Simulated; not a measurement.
# The crystal structure of SrSnP

SrSnP (space group P4/nmm, No. 129), a = 4.257 Å and c = 8.760 Å. The picture shows the structure after relaxing cell and atoms with PBEsol with D3(BJ) dispersion.

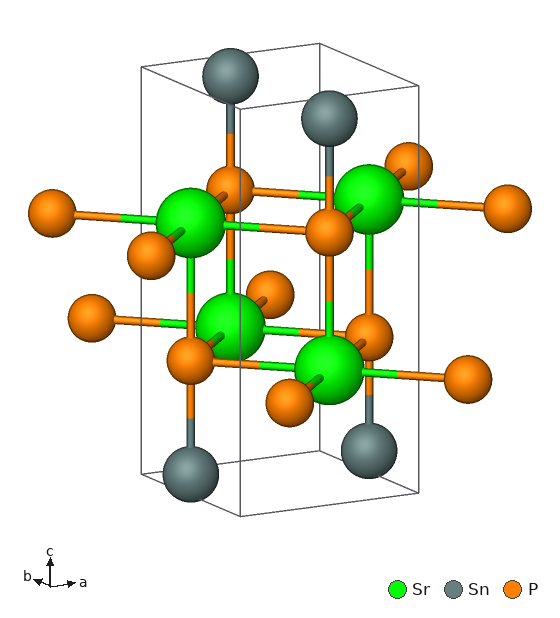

Thin lines mark the conventional cell. Atoms beyond the cell are drawn where they complete the neighbours of those inside.

**How many P atoms surround each Sr, and how far away?** Five P, 2.96–3.01 Å away.

**How many P atoms surround each Sn, and how far away?** One P, 2.44 Å away.

The run (cell relaxation, PBEsol+D3(BJ), SrSnP, 6 atoms, k-mesh 8×8×4, cutoff 420 eV) took 20 s on 8 threads of Arm Neoverse V1, shared host.
